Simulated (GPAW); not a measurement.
# How TiS2 absorbs and reflects light, part 2 of 2

Aim: the dielectric function of TiS2, and the optical constants that follow from it. The cell comes from an older database entry, whose edges can differ from later determinations, mostly by under a per cent.

GPAW 26.7.0; DFT, LDA, plane-wave PAW (GPAW data sets), scalar-relativistic, RPA, optical limit.

So far. Step 2 (Ground state): There are states at the Fermi level within the smearing, so the occupations stay smeared and the carriers get a Drude term.

The database entry behind the starting cell is an old determination (1949), so it need not match the best structure at ambient conditions.

## Step 4: Dielectric function, RPA (continued)

The Im ε by photon energy; read off at these points:

```
photon energy (eV)  E ∥ x  E ∥ z
               0.8   14.9   4.33
               1.0   12.1   5.46
               1.3   18.2   6.84
               1.7   24.0   5.10
               2.0   14.9   3.87
               3.0   8.21   2.64
               4.0   9.43   3.58
               4.3   10.1   3.87
               5.0   7.57   3.79
               6.0   4.90   3.79
               7.0   1.85   4.03
               8.0   2.26   3.70
               9.0   3.83   7.09
               9.5   4.04   5.61
              10.0   3.50   4.08
              11.0   2.55   2.94
              12.0   2.06   2.20
              13.0   1.80   2.07
              14.0   1.78   2.08
              15.0   1.30   1.63
              16.0  0.950   1.21
              17.0  0.900  0.867
              18.0  0.896  0.953
              19.0  0.744  0.913
```

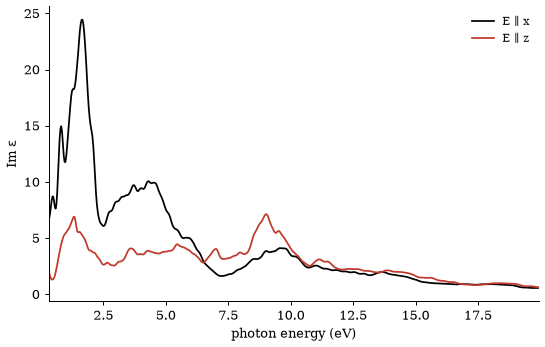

Im ε, plotted against photon energy.

Re ε against photon energy:

| photon energy (eV) | E ∥ x | E ∥ z |
| --- | --- | --- |
| 2 | -0.876 | 4.23 |
| 4 | 2.82 | 4.31 |
| 6 | -1.67 | 2.50 |
| 8 | 1.39 | 3.21 |
| 10 | -0.514 | -1.05 |
| 12 | -0.315 | -0.283 |
| 14 | -0.395 | -0.211 |
| 16 | -0.221 | -0.429 |
| 18 | -0.00442 | 0.0495 |

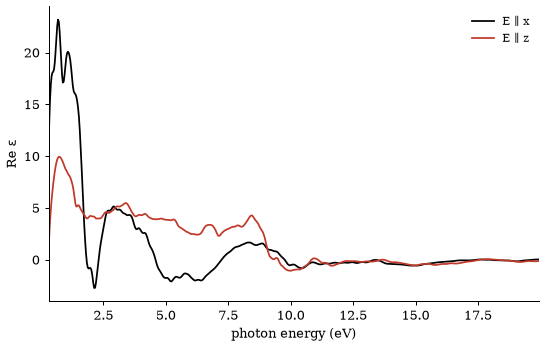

Re ε, plotted against photon energy.

The loss function −Im 1/ε at q → 0 has structure finer than the step of the table below, so its rows give means over 1 eV, whole bins alone (the curve runs from 0.305 to 19.9 eV). Peaks (eV: height): E ∥ x 7.2: 0.617; E ∥ z 17.4: 1.22.

The loss function −Im 1/ε at q → 0 by energy loss; means over each step:

```csv
energy loss (eV),E ∥ x,E ∥ z
1,0.0247,0.0534
2,0.0800,0.116
3,0.0950,0.0875
4,0.0958,0.114
5,0.127,0.129
6,0.192,0.178
7,0.453,0.168
8,0.336,0.146
9,0.249,0.145
10,0.275,0.235
11,0.402,0.349
12,0.474,0.419
13,0.545,0.475
14,0.534,0.490
15,0.679,0.564
16,0.992,0.727
17,1.13,1.06
18,1.14,1.08
19,1.39,1.13
```

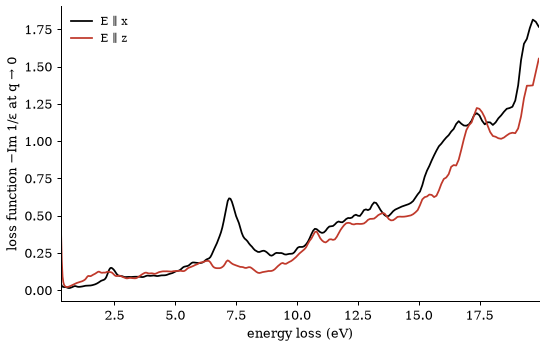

Loss function −Im 1/ε at q → 0 against energy loss.

Table of refractive index n and extinction k by photon energy:

| photon energy (eV) | n, E ∥ x | k, E ∥ x | n, E ∥ z | k, E ∥ z |
| --- | --- | --- | --- | --- |
| 2 | 2.65 | 2.81 | 2.23 | 0.866 |
| 4 | 2.52 | 1.87 | 2.23 | 0.803 |
| 6 | 1.32 | 1.85 | 1.88 | 1.01 |
| 8 | 1.42 | 0.795 | 2.01 | 0.919 |
| 10 | 1.23 | 1.42 | 1.26 | 1.62 |
| 12 | 0.940 | 1.09 | 0.984 | 1.12 |
| 14 | 0.844 | 1.05 | 0.969 | 1.07 |
| 16 | 0.614 | 0.774 | 0.652 | 0.924 |
| 18 | 0.668 | 0.671 | 0.708 | 0.673 |

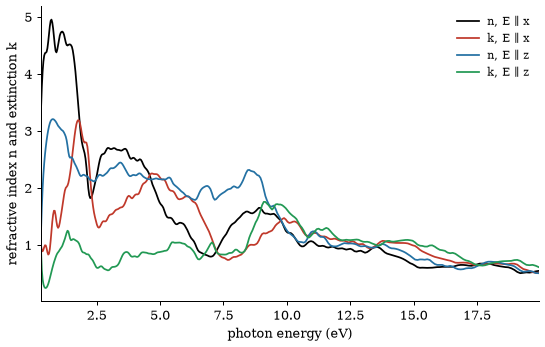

Refractive index n and extinction k against photon energy.

Values under 1 per cm are given as 1. Table of absorption coefficient by photon energy:

```
photon energy (eV)  E ∥ x (1/cm)  E ∥ z (1/cm)
              1.01         1.4e5         91441
              1.99         5.7e5         1.7e5
              3.02         4.7e5         1.8e5
              3.98         7.5e5         3.2e5
              4.98         1.1e6         4.4e5
              6.02         1.1e6         6.1e5
              6.99         8.3e5         7.2e5
              8.03         6.5e5         7.5e5
              9.02         1.1e6         1.6e6
             10.03         1.4e6         1.6e6
             11.03         1.3e6         1.3e6
             12.02         1.3e6         1.4e6
             13.00         1.3e6         1.4e6
             14.04         1.5e6         1.5e6
             14.96         1.5e6         1.6e6
             16.03         1.3e6         1.5e6
             16.96         1.2e6         1.3e6
             18.05         1.2e6         1.2e6
             18.97         1.3e6         1.4e6
```

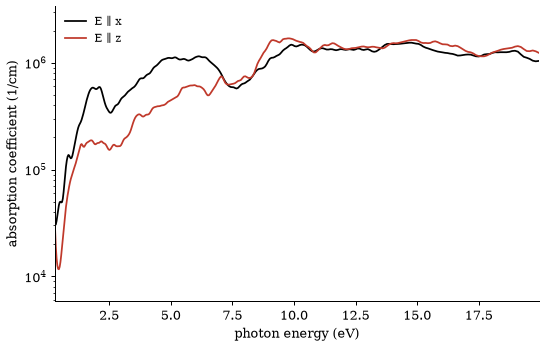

Absorption coefficient against photon energy.

From ε follow the optical constants at some laser and lamp lines:

| wavelength (nm) | n x | k x | R (%) x | 1/α x | n z | k z | R (%) z | 1/α z |
| --- | --- | --- | --- | --- | --- | --- | --- | --- |
| 1550 | 4.72 | 1.575 | 46.4 | 78 nm | 3.20 | 0.676 | 29.3 | 182 nm |
| 800 | 4.43 | 2.623 | 51.3 | 24 nm | 2.52 | 1.101 | 25.9 | 58 nm |
| 532 | 1.89 | 1.767 | 34.1 | 24 nm | 2.13 | 0.738 | 17.6 | 57 nm |
| 450 | 2.60 | 1.416 | 30.5 | 25 nm | 2.22 | 0.601 | 17.2 | 60 nm |
| 405 | 2.68 | 1.538 | 32.6 | 21 nm | 2.35 | 0.596 | 18.8 | 54 nm |
| 365 | 2.67 | 1.648 | 34.0 | 18 nm | 2.44 | 0.701 | 20.8 | 41 nm |
| 193 | 0.98 | 1.717 | 43.0 | 8.9 nm | 1.81 | 0.805 | 15.2 | 19 nm |

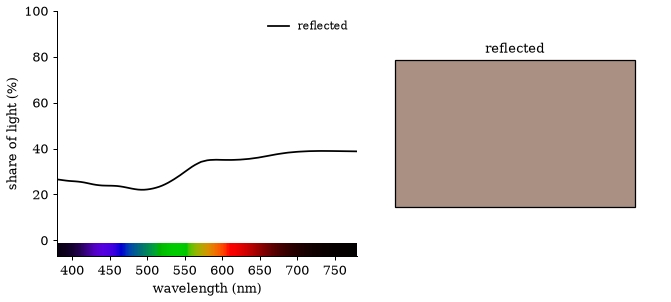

Light reflected across the visible range, with the colour that it makes of daylight (sRGB).

A polished face would reflect 30 % of daylight and look faintly orange (CIE x = 0.353, y = 0.348 under D65).

## Step 5: What came out

| Item | Value |
| --- | --- |
| main peak of the optical conductivity above 1 eV, first axis | 4.59 eV |

**Reading.** At this level (LDA, RPA) TiS2 is a metal; it reflects 42 % at 550 nm for E ∥ x. A polished face would reflect 30 % of daylight and look faintly orange (CIE x = 0.353, y = 0.348 under D65). The carriers' damping of 0.03 eV is typed, not computed; it shapes the response at the lowest energies. The run has no spin polarisation; magnetic order or correlation, untested here, could change the spectrum. The sum runs over mesh points, so small or evenly spaced maxima can still be ripples of the mesh. In this version of GPAW the matrix elements of the optical limit are incomplete, which can lower ε − 1 by up to a tenth where first-row anions or d states rule, and shift it by more in d metals. GPAW's carrier term has the form −ωp²/(ω + i·rate)², which damps like twice the rate and fails at low energy, so the curves leave the lowest energies out.

Wall times of the underlying runs (GPAW, LDA, TiS2, 3 atoms, cutoff 500 eV), all on 1 thread of Arm Neoverse V1, shared host:

| run | k-mesh | local-field cutoff | wall time |
| --- | --- | --- | --- |
| SCF | 9×9×4 | – | 26 s |
| states at fixed density | 18×18×12 | – | 10 min |
| dielectric function | 18×18×12 | 50 eV | 1.7 min |

Each time is that of one step. Some steps read the files of earlier runs, which need not all be listed here.

[Machine, clock and banner lines and Python warnings are left out of the logs.]

[Logs are printed without paths, hosts, clocks, repeated set-up lines and the standing remarks that a program may print on its own settings, such as how far it seeks lower states.]

[Hosts, paths, dates, database ids (printed as entryN), source tags and the programs' standing remarks are cut or masked in the printed files.]
